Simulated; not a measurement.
**AlH6NOSi: one molecule under many settings**

Aim: run AlH6NOSi under a spread of inputs, and see what each costs and gives.

Method: the settings change from run to run; program: unnamed code, Gaussian basis.

## Step 1: The relaxed structure

The geometry comes from an earlier relaxation with PBE0-D4 in a triple-zeta def2 set; it is a stationary point, not always the lowest conformer.

SMILES `N[SiH2][AlH][OH]`, 10 atoms, charge 0, spin multiplicity 1.

Atoms are counted from 1 here; the program's logs count them from 0.

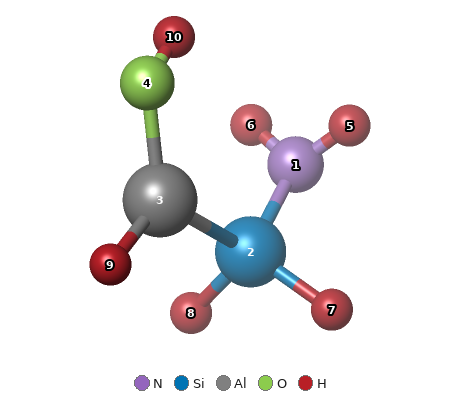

The geometry (nitrogen purple, silicon blue, aluminium grey, oxygen green, hydrogen red); atoms are numbered from 1 in the order of the file.

## Step 2: r2SCAN50/def2-TZVPP

Options: multiplicity 3.

File in.yaml:

```yaml
crystal:
  periodic: [false, false, false]
  atoms:
    - {symbol: N, position_ang: [-1.541222, 0.821342, -0.642244]}
    - {symbol: Si, position_ang: [-0.863411, -0.691778, -0.120012]}
    - {symbol: Al, position_ang: [1.502724, -0.659106, 0.605098]}
    - {symbol: O, position_ang: [2.359441, 0.812813, 0.539091]}
    - {symbol: H, position_ang: [-1.246478, 1.210759, -1.523679]}
    - {symbol: H, position_ang: [-1.686948, 1.554097, 0.034027]}
    - {symbol: H, position_ang: [-1.027281, -1.645858, -1.257551]}
    - {symbol: H, position_ang: [-1.724907, -1.191676, 0.993219]}
    - {symbol: H, position_ang: [2.354196, -1.885224, 1.144283]}
    - {symbol: H, position_ang: [1.957087, 1.623331, 0.230768]}
basis:
  gaussian: {orbitals: def2-TZVPP}
magnetization: {spin_polarized: true, initial_magnetization: 2}
hamiltonian: {xc: {name: r2SCAN50}}
```

On the command line:

```console
$ dft run in.yaml --threads 2 --pin off --events-out ev --progress --plain --max-ram 4352MiB
```

What it wrote:

```text
Functional definition: r2SCAN50
  name "r2SCAN50"
  cite "Bursch, Neugebauer, Ehlert & Grimme, J. Chem. Phys. 156, 134105 (2022) doi:10.1063/5.0086040"
  cite "Furness, Kaplan, Ning, Perdew & Sun, J. Phys. Chem. Lett. 11, 8208 (2020) doi:10.1021/acs.jpclett.0c02405"
  cite "Furness, Kaplan, Ning, Perdew & Sun, J. Phys. Chem. Lett. 11, 9248 (2020) doi:10.1021/acs.jpclett.0c03077"
  parent r2scan
  parameter a = 0.5
  parameter k0 = 0.174
  parameter k1 = 0.065
  parameter a1 = 4.9479
  exchange = (1 - a)*r2scan_x(k0 = k0, k1 = k1, a1 = a1) + a*exact_x
  correlation = r2scan_c
1315 factors; their error is unknown
mean field evaluation 1: about -18095.3947 eV, gradient 4.8e1 eV
mean field evaluation 2: about -18085.8463 eV, gradient 6.6e1 eV
mean field evaluation 4: about -18104.1220 eV, gradient 2.3e0 eV
mean field evaluation 8: about -18104.2487 eV, gradient 6.2e-1 eV
mean field evaluation 16: about -18105.0315 eV, gradient 2.1e-1 eV
mean field -18105.03172731 eV, -665.3476439474 hartree, gradient 2.0e-5 eV, S^2 2.014373; 2 other end points of the search recorded, 0 dependent functions left out
reference -18105.03173834 eV, -665.3476443527 hartree; 25, 23 occupied and 205, 207 virtual orbitals, 1315 factors
Total energy: -18105.03173834 eV, -665.3476443527 hartree
```

It took 25 s on 2 threads of Arm Neoverse V1, shared host; peak memory 0.77 GiB.

⟨S²⟩ 2.014.

## Step 3: revPBE0/x2c-TZVPPall

This run has atoms shaken by 0.08 Å, D3(BJ) with three-body dispersion.

File in.yaml:

```yaml
crystal:
  periodic: [false, false, false]
  atoms:
    - {symbol: N, position_ang: [-1.603887, 0.671891, -0.836444]}
    - {symbol: Si, position_ang: [-0.815761, -0.647832, -0.100711]}
    - {symbol: Al, position_ang: [1.485809, -0.720860, 0.675599]}
    - {symbol: O, position_ang: [2.525261, 0.808293, 0.513363]}
    - {symbol: H, position_ang: [-1.313532, 1.100272, -1.701738]}
    - {symbol: H, position_ang: [-1.731061, 1.787378, 0.185176]}
    - {symbol: H, position_ang: [-1.017144, -1.626808, -1.273237]}
    - {symbol: H, position_ang: [-1.776681, -1.053143, 0.915402]}
    - {symbol: H, position_ang: [2.336261, -1.841988, 1.049075]}
    - {symbol: H, position_ang: [1.995423, 1.675448, 0.147278]}
basis:
  gaussian: {orbitals: x2c-TZVPPall}
hamiltonian: {xc: {name: revPBE0}, dispersion: d3bjatm}
output: {forces: true}
```

Same command.

What it wrote:

```text
Functional definition: revPBE0
  name "revPBE0"
  cite "Zhang & Yang, Phys. Rev. Lett. 80, 890 (1998) doi:10.1103/PhysRevLett.80.890"
  cite "Adamo & Barone, J. Chem. Phys. 110, 6158 (1999) doi:10.1063/1.478522"
  cite "Perdew, Burke & Ernzerhof, Phys. Rev. Lett. 77, 3865 (1996) doi:10.1103/PhysRevLett.77.3865"
  parameter a = 0.25
  parameter kappa = 1.245
  parameter beta = 0.06672455060314922
  exchange = (1 - a)*pbe_x(kappa = kappa, mu = beta*pi^2/3) + a*exact_x
  correlation = pbe_c(beta = beta)
1248 factors; their error is unknown
mean field evaluation 1: about -18123.6494 eV, gradient 8.0e1 eV
mean field evaluation 2: about -18060.9814 eV, gradient 1.7e2 eV
mean field evaluation 4: about -18135.3733 eV, gradient 2.0e1 eV
mean field evaluation 8: about -18136.2044 eV, gradient 1.7e-1 eV
mean field evaluation 16: about -18136.2410 eV, gradient 4.0e-4 eV
mean field -18136.24100066 eV, -666.4945635885 hartree, gradient 2.5e-5 eV, S^2 0.000000; 0 other end points of the search recorded, 0 dependent functions left out
the calculation of the forces begins
reference -18136.24104703 eV, -666.4945652926 hartree; 24, 24 occupied and 206, 206 virtual orbitals, 1248 factors
Total energy: -18136.65236768 eV, -666.5096810476 hartree
Relativity: scalar
Atom 0 at    -1.603887     0.671891    -0.836444 Å, force    -1.151812     4.720651     3.433657 eV/Å
Atom 1 at    -0.815761    -0.647832    -0.100711 Å, force    -0.241969    -1.112728    -0.956961 eV/Å
Atom 2 at     1.485809    -0.720860     0.675599 Å, force     0.631731     3.775665    -0.992147 eV/Å
Atom 3 at     2.525261     0.808293     0.513363 Å, force    -3.445212     1.647066    -1.217575 eV/Å
Atom 4 at    -1.313532     1.100272    -1.701738 Å, force     0.264464     0.317143     0.140561 eV/Å
Atom 5 at    -1.731061     1.787378     0.185176 Å, force     0.588999    -3.770067    -3.822018 eV/Å
Atom 6 at    -1.017144    -1.626808    -1.273237 Å, force     0.423501     0.057216     0.574759 eV/Å
Atom 7 at    -1.776681    -1.053143     0.915402 Å, force    -0.242945    -0.306790     0.652835 eV/Å
Atom 8 at     2.336261    -1.841988     1.049075 Å, force     1.109347    -1.766775     0.691522 eV/Å
Atom 9 at     1.995423     1.675448     0.147278 Å, force     2.063894    -3.561380     1.495368 eV/Å
Dipole moment:    -0.213575     0.241814    -0.004235 e Å
```

It took 6.5 s on 2 threads of Arm Neoverse V1, shared host; peak memory 0.57 GiB.

Largest force 5.950 eV/Å, dipole 1.55 D.

## Step 4: wB97/cc-pVTZ

This run has the search for lower states set to full.

File in.yaml:

```yaml
crystal:
  periodic: [false, false, false]
  atoms:
    - {symbol: N, position_ang: [-1.541222, 0.821342, -0.642244]}
    - {symbol: Si, position_ang: [-0.863411, -0.691778, -0.120012]}
    - {symbol: Al, position_ang: [1.502724, -0.659106, 0.605098]}
    - {symbol: O, position_ang: [2.359441, 0.812813, 0.539091]}
    - {symbol: H, position_ang: [-1.246478, 1.210759, -1.523679]}
    - {symbol: H, position_ang: [-1.686948, 1.554097, 0.034027]}
    - {symbol: H, position_ang: [-1.027281, -1.645858, -1.257551]}
    - {symbol: H, position_ang: [-1.724907, -1.191676, 0.993219]}
    - {symbol: H, position_ang: [2.354196, -1.885224, 1.144283]}
    - {symbol: H, position_ang: [1.957087, 1.623331, 0.230768]}
basis:
  gaussian: {orbitals: cc-pVTZ}
hamiltonian: {xc: {name: wB97}}
scf: {lower_state_search: full}
```

Same command.

What it wrote:

```text
Functional definition: wB97
  name "wB97"
  cite "Chai & Head-Gordon, J. Chem. Phys. 128, 084106 (2008) doi:10.1063/1.2834918"
  cite "Becke, J. Chem. Phys. 107, 8554 (1997) doi:10.1063/1.475007"
  parameter omega = 0.4/bohr
  parameter cx1 = 1.13116
  parameter cx2 = -2.74915
  parameter cx3 = 12.0900
  parameter cx4 = -5.71642
  parameter css1 = -2.55352
  parameter css2 = 11.8926
  parameter css3 = -26.9452
  parameter css4 = 17.0927
  parameter cos1 = 3.99051
  parameter cos2 = -17.0066
  parameter cos3 = 1.07292
  parameter cos4 = 8.88211
  # The coefficients of nought are those of the uniform gas.
  exchange = spin_sum(e_x_unif_sr(omega)*poly(b97_u_x, 1, cx1, cx2, cx3, cx4)) + exact_x_lr(omega)
  correlation = spin_sum(e_c_pw_same_spin*poly(b97_u_same, 1, css1, css2, css3, css4))
      + integral(e_c_pw_opposite_spin*poly(b97_u_opposite, 1, cos1, cos2, cos3, cos4))
1250 factors; their error is unknown
428 factors; integrals over basis functions are off by at most 2.6e-5 eV
mean field evaluation 1: about -18103.8554 eV, gradient 6.8e1 eV
mean field evaluation 2: about -18101.7757 eV, gradient 7.8e1 eV
mean field evaluation 4: about -18112.0130 eV, gradient 3.6e0 eV
mean field evaluation 8: about -18112.0386 eV, gradient 8.7e-2 eV
mean field evaluation 16: about -18112.0000 eV, gradient 4.8e-5 eV
mean field -18111.99998129 eV, -665.6037225580 hartree, gradient 4.8e-5 eV, S^2 0.000000; 0 other end points of the search recorded, 0 dependent functions left out
reference -18111.99996798 eV, -665.6037220687 hartree; 24, 24 occupied and 188, 188 virtual orbitals, 1250 factors
Total energy: -18111.99996798 eV, -665.6037220687 hartree
```

Wall time 8.5 s (2 threads of Arm Neoverse V1, shared host); peak memory 0.39 GiB.

## Step 5: wPBEh/def2-SVPD

Set apart from the defaults: atoms shaken by 0.03 Å.

File in.yaml:

```yaml
crystal:
  periodic: [false, false, false]
  atoms:
    - {symbol: N, position_ang: [-1.533066, 0.832079, -0.618370]}
    - {symbol: Si, position_ang: [-0.882969, -0.722153, -0.154506]}
    - {symbol: Al, position_ang: [1.458576, -0.668467, 0.595302]}
    - {symbol: O, position_ang: [2.379555, 0.838588, 0.539067]}
    - {symbol: H, position_ang: [-1.244555, 1.205364, -1.514351]}
    - {symbol: H, position_ang: [-1.695676, 1.571437, 0.009428]}
    - {symbol: H, position_ang: [-1.056616, -1.683085, -1.237608]}
    - {symbol: H, position_ang: [-1.664084, -1.224697, 0.971780]}
    - {symbol: H, position_ang: [2.374194, -1.882979, 1.097592]}
    - {symbol: H, position_ang: [1.921538, 1.620951, 0.150638]}
basis:
  gaussian: {orbitals: def2-SVPD}
hamiltonian: {xc: {name: wPBEh}}
output: {forces: true}
```

The command is unchanged.

What it wrote:

```text
Functional definition: wPBEh
  name "wPBEh"
  cite "Heyd, Scuseria & Ernzerhof, J. Chem. Phys. 118, 8207 (2003) doi:10.1063/1.1564060"
  cite "Krukau, Vydrov, Izmaylov & Scuseria, J. Chem. Phys. 125, 224106 (2006) doi:10.1063/1.2404663"
  cite "Heyd & Scuseria, J. Chem. Phys. 120, 7274 (2004) doi:10.1063/1.1668634"
  cite "Ernzerhof & Perdew, J. Chem. Phys. 109, 3313 (1998) doi:10.1063/1.476928"
  cite "Perdew, Burke & Ernzerhof, Phys. Rev. Lett. 77, 3865 (1996) doi:10.1103/PhysRevLett.77.3865"
  parent pbe
  parameter a = 0.25
  parameter omega = 0.11/bohr
  exchange = wpbe_x - a*pbe_x_sr(omega) + a*exact_x_sr(omega)
  correlation = pbe_c
1234 factors; their error is unknown
185 factors; integrals over basis functions are off by at most 6.3e-7 eV
mean field evaluation 1: about -18083.8594 eV, gradient 7.5e1 eV
mean field evaluation 2: about -18029.5051 eV, gradient 1.6e2 eV
mean field evaluation 4: about -18094.2165 eV, gradient 1.5e1 eV
mean field evaluation 8: about -18094.6364 eV, gradient 1.1e-1 eV
mean field evaluation 16: about -18094.7628 eV, gradient 7.2e-5 eV
mean field -18094.76279765 eV, -664.9702677430 hartree, gradient 1.6e-5 eV, S^2 0.000000; 0 other end points of the search recorded, 0 dependent functions left out
the calculation of the forces begins
reference -18094.76285576 eV, -664.9702698783 hartree; 24, 24 occupied and 115, 115 virtual orbitals, 1234 factors
Total energy: -18094.76285576 eV, -664.9702698783 hartree
Atom 0 at    -1.533066     0.832079    -0.618370 Å, force     0.198165    -0.863497    -1.325337 eV/Å
Atom 1 at    -0.882969    -0.722153    -0.154506 Å, force     0.559401     0.613772     0.430220 eV/Å
Atom 2 at     1.458576    -0.668467     0.595302 Å, force     0.828210     0.322144    -0.041039 eV/Å
Atom 3 at     2.379555     0.838588     0.539067 Å, force    -1.148393     0.460871    -0.556733 eV/Å
Atom 4 at    -1.244555     1.205364    -1.514351 Å, force    -0.072297     0.003062    -0.031221 eV/Å
Atom 5 at    -1.695676     1.571437     0.009428 Å, force    -0.236390     0.898502     1.054420 eV/Å
Atom 6 at    -1.056616    -1.683085    -1.237608 Å, force    -0.130785    -0.361988    -0.660234 eV/Å
Atom 7 at    -1.664084    -1.224697     0.971780 Å, force    -0.499292    -0.228936     0.564039 eV/Å
Atom 8 at     2.374194    -1.882979     1.097592 Å, force    -0.164161     0.093540     0.009701 eV/Å
Atom 9 at     1.921538     1.620951     0.150638 Å, force     0.665541    -0.937470     0.556184 eV/Å
Dipole moment:    -0.335987     0.267540    -0.181645 e Å
```

Wall time 4.5 s (2 threads of Arm Neoverse V1, shared host); peak memory 0.34 GiB.

Largest force 1.594 eV/Å, dipole 2.24 D.

## Step 6: B3LYP/def2-TZVPP

This run has charge +1, multiplicity 2, restricted open-shell orbitals, coordinates scaled by 0.92, D3(BJ) dispersion, relativity set to scalar.

File in.yaml:

```yaml
crystal:
  periodic: [false, false, false]
  atoms:
    - {symbol: N, position_ang: [-1.417925, 0.755635, -0.590865]}
    - {symbol: Si, position_ang: [-0.794338, -0.636436, -0.110411]}
    - {symbol: Al, position_ang: [1.382506, -0.606378, 0.556690]}
    - {symbol: O, position_ang: [2.170686, 0.747788, 0.495964]}
    - {symbol: H, position_ang: [-1.146759, 1.113899, -1.401784]}
    - {symbol: H, position_ang: [-1.551992, 1.429769, 0.031305]}
    - {symbol: H, position_ang: [-0.945099, -1.514190, -1.156947]}
    - {symbol: H, position_ang: [-1.586914, -1.096342, 0.913762]}
    - {symbol: H, position_ang: [2.165860, -1.734406, 1.052741]}
    - {symbol: H, position_ang: [1.800520, 1.493465, 0.212307]}
basis:
  gaussian: {orbitals: def2-TZVPP}
total_charge: 1
magnetization: {spin_polarized: false, initial_magnetization: 1}
hamiltonian: {xc: {name: B3LYP}, dispersion: d3bj, pseudopotentials: {relativity: scalar}}
output: {forces: true}
```

Same command.

What it wrote:

```text
Functional definition: B3LYP
  name "B3LYP"
  cite "Stephens, Devlin, Chabalowski & Frisch, J. Phys. Chem. 98, 11623 (1994) doi:10.1021/j100096a001"
  cite "Becke, Phys. Rev. A 38, 3098 (1988) doi:10.1103/PhysRevA.38.3098"
  cite "Lee, Yang & Parr, Phys. Rev. B 37, 785 (1988) doi:10.1103/PhysRevB.37.785"
  cite "Vosko, Wilk & Nusair, Can. J. Phys. 58, 1200 (1980) doi:10.1139/p80-159"
  parameter a0 = 0.2
  parameter ax = 0.72
  parameter ac = 0.81
  exchange = (1 - a0 - ax)*slater_x + ax*b88_x + a0*exact_x
  correlation = (1 - ac)*vwn_rpa_c + ac*lyp_c
1244 factors; their error is unknown
mean field evaluation 1: about -18107.0936 eV, gradient 1.2e2 eV
mean field evaluation 2: about -17989.2198 eV, gradient 2.2e2 eV
mean field evaluation 4: about -18130.7675 eV, gradient 2.5e1 eV
mean field evaluation 8: about -18132.0520 eV, gradient 2.2e-1 eV
mean field evaluation 16: about -18132.0746 eV, gradient 7.2e-4 eV
mean field evaluation 32: about -18009.3753 eV, gradient 1.4e2 eV
mean field -18132.07464119 eV, -666.3414527020 hartree, gradient 2.1e-5 eV, S^2 0.750000; 2 other end points of the search recorded, 0 dependent functions left out
the calculation of the forces begins
reference -18132.07491303 eV, -666.3414626921 hartree; 24, 23 occupied and 206, 207 virtual orbitals, 1244 factors
Total energy: -18132.43836229 eV, -666.3548192059 hartree
Relativity: scalar
Atom 0 at    -1.417925     0.755635    -0.590865 Å, force    -0.725998    -1.277823     0.112575 eV/Å
Atom 1 at    -0.794338    -0.636436    -0.110411 Å, force    -1.308335    -2.262778     0.055332 eV/Å
Atom 2 at     1.382506    -0.606378     0.556690 Å, force     0.777509    -2.379420     0.778510 eV/Å
Atom 3 at     2.170686     0.747788     0.495964 Å, force     3.175530    -0.839795     1.179299 eV/Å
Atom 4 at    -1.146759     1.113899    -1.401784 Å, force     0.967408     2.008647    -4.645208 eV/Å
Atom 5 at    -1.551992     1.429769     0.031305 Å, force    -1.312032     3.753334     3.279177 eV/Å
Atom 6 at    -0.945099    -1.514190    -1.156947 Å, force     0.387721    -1.624750    -1.971248 eV/Å
Atom 7 at    -1.586914    -1.096342     0.913762 Å, force    -0.925686    -0.751393     2.301674 eV/Å
Atom 8 at     2.165860    -1.734406     1.052741 Å, force     0.550045    -1.853658     0.585539 eV/Å
Atom 9 at     1.800520     1.493465     0.212307 Å, force    -1.586161     5.227635    -1.675651 eV/Å
Dipole moment:    -0.472354     0.207373    -0.189750 e Å
```

Run time: 18 s. Hardware: 2 threads of Arm Neoverse V1, shared host; peak memory 0.86 GiB.

Largest force 5.714 eV/Å.

## Step 7: BLYP/def2-TZVPP

File in.yaml:

```yaml
crystal:
  periodic: [false, false, false]
  atoms:
    - {symbol: N, position_ang: [-1.541222, 0.821342, -0.642244]}
    - {symbol: Si, position_ang: [-0.863411, -0.691778, -0.120012]}
    - {symbol: Al, position_ang: [1.502724, -0.659106, 0.605098]}
    - {symbol: O, position_ang: [2.359441, 0.812813, 0.539091]}
    - {symbol: H, position_ang: [-1.246478, 1.210759, -1.523679]}
    - {symbol: H, position_ang: [-1.686948, 1.554097, 0.034027]}
    - {symbol: H, position_ang: [-1.027281, -1.645858, -1.257551]}
    - {symbol: H, position_ang: [-1.724907, -1.191676, 0.993219]}
    - {symbol: H, position_ang: [2.354196, -1.885224, 1.144283]}
    - {symbol: H, position_ang: [1.957087, 1.623331, 0.230768]}
basis:
  gaussian: {orbitals: def2-TZVPP}
hamiltonian: {xc: {name: BLYP}}
```

The command is unchanged.

What it wrote:

```text
Functional definition: BLYP
  name "BLYP"
  cite "Becke, Phys. Rev. A 38, 3098 (1988) doi:10.1103/PhysRevA.38.3098"
  cite "Lee, Yang & Parr, Phys. Rev. B 37, 785 (1988) doi:10.1103/PhysRevB.37.785"
  parameter beta = 0.0042
  parameter a = 0.04918
  parameter b = 0.132
  parameter c = 0.2533
  parameter d = 0.349
  exchange = b88_x(beta = beta)
  correlation = lyp_c(a = a, b = b, c = c, d = d)
1217 factors; their error is unknown
mean field evaluation 1: about -18093.6803 eV, gradient 1.0e2 eV
mean field evaluation 2: about -17955.9439 eV, gradient 2.3e2 eV
mean field evaluation 4: about -18110.6984 eV, gradient 3.0e1 eV
mean field evaluation 8: about -18112.3709 eV, gradient 2.0e-1 eV
mean field evaluation 16: about -18112.3486 eV, gradient 8.0e-5 eV
mean field -18112.34858684 eV, -665.6165335756 hartree, gradient 1.8e-5 eV, S^2 0.000000; 0 other end points of the search recorded, 0 dependent functions left out
reference -18112.34897331 eV, -665.6165477780 hartree; 24, 24 occupied and 206, 206 virtual orbitals, 1217 factors
Total energy: -18112.34897331 eV, -665.6165477780 hartree
```

Run time: 3 s. Hardware: 2 threads of Arm Neoverse V1, shared host; peak memory 0.26 GiB.

## Step 8: r2SCANh/6-31++G**

This run has charge -1, multiplicity 2, density fitting with def2-universal-jkfit, D3(BJ) dispersion, the search for lower states set to off.

Edit in.yaml of step 7 so:

```diff
@@ -14,3 +14,7 @@
 basis:
-  gaussian: {orbitals: def2-TZVPP}
-hamiltonian: {xc: {name: BLYP}}
+  gaussian: {orbitals: "6-31++G**", fitting: {mean_field: def2-universal-jkfit}}
+total_charge: -1
+magnetization: {spin_polarized: true, initial_magnetization: 1}
+hamiltonian: {xc: {name: r2SCANh}, dispersion: d3bj}
+scf: {lower_state_search: off}
+output: {forces: true}
```

Launched as before.

What it wrote:

```text
Warning: the engine holds no damping parameters fitted to this dispersion correction and functional, so the run takes those fitted to r2scanh beside the three-body term, which d3bj leaves out (hamiltonian.dispersion, under Limitations)
Functional definition: r2SCANh
  name "r2SCANh"
  cite "Bursch, Neugebauer, Ehlert & Grimme, J. Chem. Phys. 156, 134105 (2022) doi:10.1063/5.0086040"
  cite "Furness, Kaplan, Ning, Perdew & Sun, J. Phys. Chem. Lett. 11, 8208 (2020) doi:10.1021/acs.jpclett.0c02405"
  cite "Furness, Kaplan, Ning, Perdew & Sun, J. Phys. Chem. Lett. 11, 9248 (2020) doi:10.1021/acs.jpclett.0c03077"
  parent r2scan
  parameter a = 0.1
  parameter k0 = 0.174
  parameter k1 = 0.065
  parameter a1 = 4.9479
  exchange = (1 - a)*r2scan_x(k0 = k0, k1 = k1, a1 = a1) + a*exact_x
  correlation = r2scan_c
these checks for a lower state are left out or cut short: stability, starts, cluster_reference, orbital_swaps, neighbouring_geometries, increment
518 factors; integrals over basis functions are off by at most 3.6e-1 eV
mean field evaluation 1: about -18100.9976 eV, gradient 3.8e1 eV
mean field evaluation 2: about -18088.2126 eV, gradient 6.7e1 eV
mean field evaluation 4: about -18106.6939 eV, gradient 4.5e0 eV
mean field evaluation 8: about -18106.7781 eV, gradient 1.3e-1 eV
mean field evaluation 16: about -18106.7800 eV, gradient 3.3e-2 eV
mean field evaluation 32: about -18106.7807 eV, gradient 8.0e-5 eV
mean field -18106.78069195 eV, -665.4119172125 hartree, gradient 7.8e-6 eV, S^2 0.758091; 0 other end points of the search recorded, 0 dependent functions left out
the calculation of the forces begins
reference -18106.78073607 eV, -665.4119188337 hartree; 25, 24 occupied and 95, 96 virtual orbitals, 518 factors
Total energy: -18106.83807166 eV, -665.4140258780 hartree
Atom 0 at    -1.541222     0.821342    -0.642244 Å, force    -0.750127     0.578673    -0.405190 eV/Å
Atom 1 at    -0.863411    -0.691778    -0.120012 Å, force     1.534067    -0.658599     0.656304 eV/Å
Atom 2 at     1.502724    -0.659106     0.605098 Å, force    -1.122485    -1.046711     0.042480 eV/Å
Atom 3 at     2.359441     0.812813     0.539091 Å, force     1.050315     1.531505    -0.135870 eV/Å
Atom 4 at    -1.246478     1.210759    -1.523679 Å, force     0.093408     0.015962    -0.006589 eV/Å
Atom 5 at    -1.686948     1.554097     0.034027 Å, force     0.117486     0.019635     0.076788 eV/Å
Atom 6 at    -1.027281    -1.645858    -1.257551 Å, force    -0.530941    -0.039460    -0.205313 eV/Å
Atom 7 at    -1.724907    -1.191676     0.993219 Å, force    -0.455746    -0.111945    -0.140846 eV/Å
Atom 8 at     2.354196    -1.885224     1.144283 Å, force     0.137987    -0.210566     0.093608 eV/Å
Atom 9 at     1.957087     1.623331     0.230768 Å, force    -0.073964    -0.078495     0.024627 eV/Å
Dipole moment:    -0.775750     0.806136    -0.563188 e Å
Checks for a lower state left out: stability, starts, cluster_reference, orbital_swaps, neighbouring_geometries, increment
```

Run time: 10 s. Hardware: 2 threads of Arm Neoverse V1, shared host.

Largest force 1.862 eV/Å, ⟨S²⟩ 0.758.

[end of part 1 of 2]
